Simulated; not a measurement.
# Single-point calculation of Ti₂PdH₂

Ti₂PdH₂ (I4/mmm, 5 atoms in the cell), computed with DFT PBE+D3(BJ)+ATM, scalar-relativistic, plane waves, PAW, no spin polarisation.

The structure derives from a Materials Project entry. It belongs to a series of runs on one base structure; here: as before, with the keys of group xcgrid set back to the reference's. Figures and captions count atoms from 1; the log counts them from 0 in places.

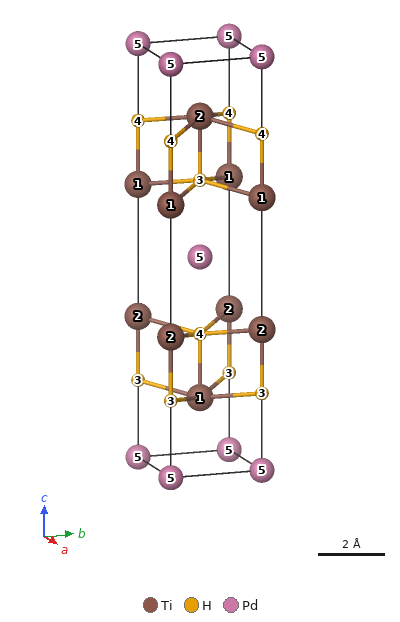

*The structure (ball-and-stick view of the cell 2 times as large as that of the calculation, set on its symmetry axes, seen slightly off an axis; atoms are numbered from 1 in the order of the input).*

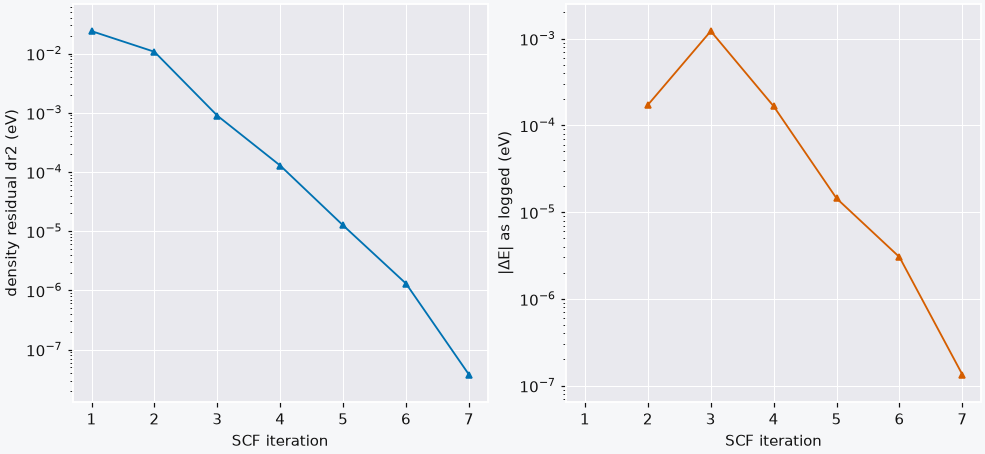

*Convergence of the self-consistent field: density residual dr2 and size of the energy change against the SCF iteration.*

The residual falls at every step.

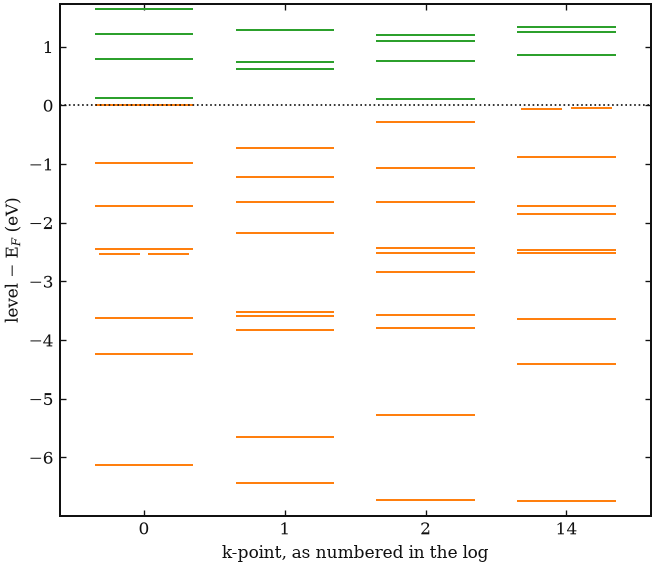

*Kohn–Sham levels near the Fermi level (dotted) at the few k-points that the log prints; levels within 0.02 eV of each other stand side by side.*

The system is metallic on the full mesh.

The input that produced these results follows, with the program's output.

Input file
```yaml
crystal:
  lattice:
    - [-1.4801005216, 1.4801005216, 6.4882282515]
    - [1.4801005216, -1.4801005216, 6.4882282515]
    - [1.4801005216, 1.4801005216, -6.4882282515]
  atoms:
    - { symbol: Ti, position: [0.659677, 0.659677, 0.0] }
    - { symbol: Ti, position: [0.340323, 0.340323, 0.0] }
    - { symbol: H, position: [0.186132, 0.186132, 0.0] }
    - { symbol: H, position: [0.813868, 0.813868, 0.0] }
    - { symbol: Pd, position: [0.0, 0.0, 0.0] }
basis:
  ecutwfc: 420
  ecutrho_ratio: 5
kpoints:
  mp_grid: { grid: [4, 4, 4], shift: [0, 0, 0.5] }
hamiltonian:
  xc: pbe
  dispersion: d3bjatm
scf:
  occupations: { method: gaussian, width: 0.1 }
  max_iter: 40
output:
  forces: true
  stress: true
  eigenvalues: true
  populations: true
```

Launch command:
```bash
dft run input.yaml --threads 1 --pin off --max-ram 1331MiB --backend cpu --events-out ev --progress --plain --runs-dir out
```

The program's output
```
Warning: crystal.symmetry: narrowed to the stabiliser of the k-point mesh — unitary ops 16 → 8; excluded 8 operations that carry a point of the 4×4×4 mesh (shift [0, 0, 0.5]) off the mesh (the run samples exactly the mesh kpoints.mp_grid names, as under crystal.symmetry.detect: false, and its converged state has the mesh's symmetry, not the crystal's; ε∞, the Born charges and the force constants of a linear response (`dielectric:` by the response, `phonons.method: dfpt`) are averaged over those of the crystal's operations that the state keeps within a tolerance, where `mesh_tensors`, `unaveraged_element` or `gamma_mean_max_change_ev_ang2` stands beside them; a row that `dielectric.field_direction` solves alone is averaged likewise, with nothing beside; a Γ-centred mesh of equal divisions is mapped onto itself by every operation and keeps the whole group, as does a half-shifted one under kpoints.further_shifts: images)
basis.fft_grid_basis auto: the FFT boxes are laid along the combinations [[1, 0, 1], [0, 1, 1], [0, 0, 1]] of the cell's own vectors, 2.960, 2.960 and 6.818 Å long. The dense box has 24×24×54 points. Along the cell's own vectors, as sized, it would have 54×54×54, 5.06 times as many. Of the 16 symmetry operations that the crystal satisfies within crystal.symmetry.tolerance (time reversal apart; of a slab, those that keep its plane) the dense box along the cell's own vectors carries 16, and the one as laid loses 12 of those. basis.fft_grid_basis: typed keeps the cell's own vectors: state it where this run's energies or levels are differenced outside the engine with another run's, or held beside a run that keeps those vectors.
Engine: dft, x86_64-unknown-linux-gnu
Pseudopotentials: kind: paw
Pseudopotential: Ti, paw, valence charge 12, recommended cutoff 420 eV (normal), Ti.paw
Pseudopotential: H, paw, valence charge 1, recommended cutoff 420 eV (normal), H.paw
Pseudopotential: Pd, paw, valence charge 18, recommended cutoff 420 eV (normal), Pd.paw
Functional definition: PBE
  parameter kappa = 0.804
  parameter beta = 0.06672455060314922
  exchange = pbe_x(kappa = kappa, mu = beta*pi^2/3)
  correlation = pbe_c(beta = beta)
Crystal: 5 atoms, lattice volume = 56.855 Å³
Basis set: ecut = 420 eV, 1081 PW (Γ), FFT grids on a1+a3, a2+a3, a3, exchange–correlation on 48×48×108 points (8 copies of the dense FFT grid, shifted against one another)
Bands: 27, of which v1, the nominal top of the filled ones, is band 22 counted from 1 (21 counted from 0)
Symmetry: 8 space group operations
k-points: 15 of 64
Non-local potential: Ti, projectors of the file, l = 0: 3, l = 1: 2, l = 2: 3, l = 3: 1
Non-local potential: H, projectors of the file, l = 0: 2, l = 1: 1
Non-local potential: Pd, projectors of the file, l = 0: 2, l = 1: 2, l = 2: 2, l = 3: 1
PAW form: soft (Blöchl's): semilocal exchange-correlation on the pseudo side does not see the compensation charge
PAW one-centre angular grid: Ti, 590 points (default); XC on 64 Gauss nodes
PAW one-centre angular grid: H, 110 points (default); XC on 64 Gauss nodes
PAW one-centre angular grid: Pd, 590 points (default); XC on 64 Gauss nodes
Initial density: superposition of atomic densities (neutral atoms: chi_scale 0, normalization atom), corrected by the library's trained network
Initial wavefunctions: pseudopotential atomic-orbital guess
Functional: x = pbe(κ = 0.804, μ = 0.2195149727645171), c = pbe(β = 0.06672455060314922)
SCF iter   1: F=—  HF=-12007.819607 eV  |F-HF|=—  |Δ(HF+E_count)|=         —  Δρ=5.57e-3  dr2=2.39e-2  ethr=1.77e-3  ⟨swp⟩=3.9  Hψ=1384  notcnv=0
preconditioner: auto → Kerker (q_TF=auto, 2.614 Å⁻¹)  [metal: Δε(μ)=0.007 eV  Ē_g=4.326 eV  σ=0.100 eV  W_gap=0.04  n_scr=20 (ndim 8)  ℏωp=22.0 eV  f_vac=0.000  D(μ)=7.60/eV (n_scr^D=122)]
SCF iter   2: F=—  HF=-12007.819435 eV  |F-HF|=—  |Δ(HF+E_count)|=   1.72e-4  Δρ=3.20e-3  dr2=1.07e-2  ethr=5.43e-5  ⟨swp⟩=1.5  Hψ=542  notcnv=0
SCF iter   3: F=—  HF=-12007.818217 eV  |F-HF|=—  |Δ(HF+E_count)|=   1.22e-3  Δρ=7.58e-4  dr2=8.92e-4  ethr=2.44e-5  ⟨swp⟩=2.0  Hψ=438  notcnv=0
SCF iter   4: F=—  HF=-12007.818050 eV  |F-HF|=—  |Δ(HF+E_count)|=   1.66e-4  Δρ=2.99e-4  dr2=1.28e-4  ethr=2.03e-6  ⟨swp⟩=2.0  Hψ=507  notcnv=0
SCF iter   5: F=—  HF=-12007.818036 eV  |F-HF|=—  |Δ(HF+E_count)|=   1.44e-5  Δρ=1.12e-4  dr2=1.25e-5  ethr=2.91e-7  ⟨swp⟩=2.0  Hψ=475  notcnv=0
SCF iter   6: F=—  HF=-12007.818039 eV  |F-HF|=—  |Δ(HF+E_count)|=   3.03e-6  Δρ=3.66e-5  dr2=1.30e-6  ethr=2.85e-8  ⟨swp⟩=2.2  Hψ=536  notcnv=0
SCF iter   7: F=-12007.818039 eV  HF=-12007.818039 eV  |F-HF|=2.27e-8  |Δ(HF+E_count)|=   1.34e-7  Δρ=7.40e-6  dr2=3.78e-8  ethr=2.27e-10  ⟨swp⟩=4.0  Hψ=1479  notcnv=0
SCF 1 converged in 7 iterations: F = -12007.818039 eV  dr2 = 3.78e-8
  greatest PAW one-centre occupation: 0.999 electrons in one spin orbital (limit 2), on the Pd atom at site 4 (counted from 0), in its partial waves of l = 0
SCF converged after 7 iterations
Free energy (F): -12007.818039 eV
Harris-Foulkes:  -12007.818039 eV  (|F-HF|=2.27e-8)
Internal energy: -12007.779445 eV  (E = F + TS)
E sigma→0 (E₀):  -12007.798742 eV
Entropy (-TS):   -0.038594 eV (-7.719 meV/atom)
Fermi energy:    13.786958 eV
--- Per-component energies (eV) ---
  E_band       = -551.951965
  E_kinetic    = 1081.437104
  E_local      = -3980.776925  (includes V_loc(G=0)·N_el)
  E_nonlocal   = 234.871004
  E_hartree    = 1631.215874
  E_xc         = -381.309709
  E_vxc        = -478.425928  (∫ρ·V_xc dr)
  E_paw        = -5845.683717  (= ΣΔE_a)
  E_vpaw       = -671.486433  (= ΣTr[D̂ρ^β])
  E_aug_tail   = -0.000331  (compensation charges beyond the density's cutoff)
  E_ewald      = -4745.785363
  E_disp       = -1.747381  (pairwise vdW)
  E_smearing   = -0.038594  (= −TS)
  E_closure    = -0.000000  (closes the sum)
  Σ components = -12007.818039   (vs F -12007.818039, Δ=0.00e0)
--- Forces (eV/Å), atoms counted from 1 ---
  atom   1  Ti    -0.00000000     0.00000000    -0.07295660
  atom   2  Ti    -0.00000000     0.00000000     0.07295660
  atom   3  H      0.00000000     0.00000000     0.03739113
  atom   4  H      0.00000000     0.00000000    -0.03739113
  atom   5  Pd    -0.00000000    -0.00000000     0.00000000
  max |Σ_I F_I| component: 1.39e-17 eV/Å
--- Stress (GPa, compression-positive) ---
      -16.578063       0.585930       0.000000
        0.585930     -16.578063      -0.000000
        0.000000      -0.000000     -19.611459
  P = ⅓ Tr σ = -17.5892 GPa (-175.892 kbar)
--- Band table (eV; the first three rows and the last of 15) ---
  k-point 0: bands = ["-70.6436", "-43.3002", "-43.2718", "-36.4270", "-36.2905", "-36.2871", "-19.6780", "-19.5254", "-19.4388", "-19.4143", "-19.3930", "-19.3836", "5.3706", "7.6609", "9.5464", "10.1634", "11.2541", "11.2556", "11.3431", "12.0766", "12.8029", "13.7919", "13.9190", "14.5853", "14.9998", "15.4259", "15.5638"]
  k-point 1: bands = ["-70.6345", "-43.2414", "-43.2363", "-36.4148", "-36.3520", "-36.3485", "-19.6491", "-19.6395", "-19.5899", "-19.5594", "-19.5457", "-19.5092", "7.3507", "8.1294", "9.9550", "10.1940", "10.2626", "11.6182", "12.1334", "12.5580", "13.0592", "14.4103", "14.5300", "15.0794", "15.5788", "15.6280", "15.9693"]
  k-point 2: bands = ["-70.6391", "-43.2681", "-43.2561", "-36.4210", "-36.3566", "-36.2832", "-19.6790", "-19.6695", "-19.5500", "-19.5103", "-19.3955", "-19.3793", "7.0599", "8.5022", "9.9863", "10.2059", "10.9415", "11.2667", "11.3588", "12.1414", "12.7212", "13.5091", "13.8908", "14.5388", "14.8857", "14.9837", "15.7932"]
  k-point 14: bands = ["-70.6436", "-43.3003", "-43.2717", "-36.4269", "-36.2905", "-36.2871", "-19.6733", "-19.5310", "-19.4384", "-19.4146", "-19.3920", "-19.3840", "5.7033", "7.0377", "9.3731", "10.1482", "11.2688", "11.3154", "11.9385", "12.0652", "12.9030", "13.7227", "13.7352", "14.6425", "15.0347", "15.1151", "15.8385"]
--- Löwdin populations: 5 sites ---
  site symbol       q [e]
     0     Ti     11.8055
     1     Ti     11.8055
     2      H      1.2475
     3      H      1.2475
     4     Pd     17.2968
  spilling = 0.013574 (of n_electrons = 44.000000)
```

File populations.tsv
```
# site	symbol	l	j	q
# orbitals = lowdin
# n_electrons = 44.000000
# spilling = 0.013574
0	Ti	0_3S	-	1.952185
0	Ti	0_4S	-	0.806676
0	Ti	1_3P	-	5.994784
0	Ti	2_3D	-	3.051847
1	Ti	0_3S	-	1.952185
1	Ti	0_4S	-	0.806676
1	Ti	1_3P	-	5.994784
1	Ti	2_3D	-	3.051847
2	H	0_1S	-	1.247463
3	H	0_1S	-	1.247463
4	Pd	0_4S	-	1.995475
4	Pd	1_4P	-	5.993945
4	Pd	2_4D	-	9.307403
```

Summary

| quantity | value |
| --- | --- |
| outcome | converged |
| space group (tolerance 0.01 Å) | I4/mmm (139) |
| electrons treated | 44 |
| free energy | −12007.8180 eV |
| Fermi energy | 13.787 eV |
| gap on the k-point mesh | none (metallic) |
| pressure | −17.59 GPa |
| largest force (length of the vector) | 0.073 eV/Å |
| hardware | 1 thread of an x86-64 CPU, shared host |
| wall time | 5.1 s |
| peak memory | 0.35 GiB |

Remarks

The k-point mesh is coarse (a preliminary or cheap run), so energies and forces are approximate. Warnings of the run: the k-point mesh lowers the symmetry that the run can use.
